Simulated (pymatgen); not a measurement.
# X-ray powder lines of Mn₂SiSe₄

Mn₂SiSe₄ (space group Pnma, No. 62), with a = 13.350 Å, b = 7.801 Å and c = 6.247 Å (computed by DFT). The X-ray powder pattern was calculated from the crystal structure from 5° to 50° for Fe Kα radiation (1.9373 Å) (kinematic theory, neutral, spherical atoms, the atoms at rest). Lines under 0.5 % of the strongest are left out.

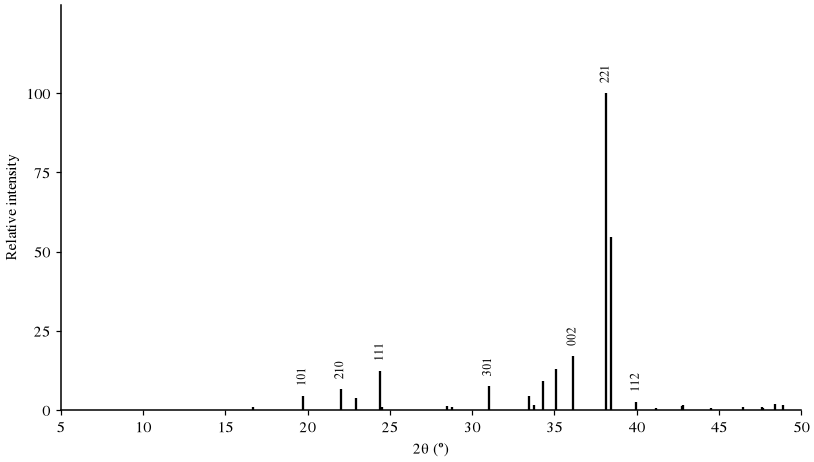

The strongest line is (221) at 2θ = 38.15°, which by Bragg's law belongs to a spacing of 2.964 Å. The next strongest, (401) at 38.42°, reaches 55 % of it. Towards low angles the pattern ends with (200) at 16.69°, from planes 6.675 Å apart.

The run (pymatgen, X-ray powder pattern, Mn2SiSe4) took 1.3 s on 1 thread of Arm Neoverse V2, shared host.
